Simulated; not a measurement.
# Relaxation around Hg on the K site in K₂SO₄

Hg on the K site in K₂SO₄, a crystal with space group C2/c: neutral, in a supercell of 56 atoms whose total spin moment was set to 1 μB. The atoms were relaxed with PBEsol.

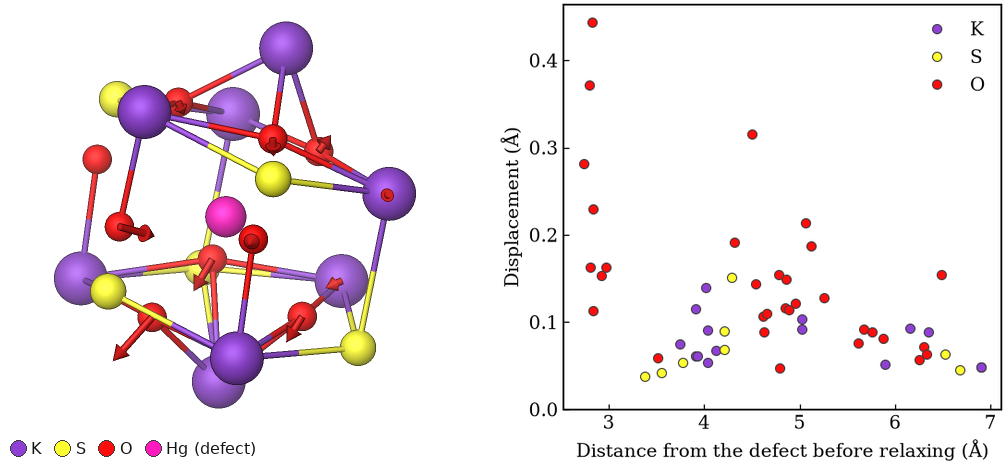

Left: the surroundings of the defect before relaxing, with arrows 3 times as long as the displacements. Right: how far each other atom moves.

The nearest neighbours of the Hg atom are eight O. Some of them move toward it and others away: O from 2.74–2.97 Å to 2.44–3.29 Å. The largest displacement of another atom is 0.44 Å; beyond 4.9 Å, half the shortest distance between a defect and its periodic image, no atom moves by more than 0.22 Å.

The run (relaxation of atoms, PBEsol, spin-polarised, K15HgS8O32, 56 atoms, k-mesh 1×1×1, cutoff 420 eV) took 3.4 min on 4 threads of Arm Neoverse V2, shared host.
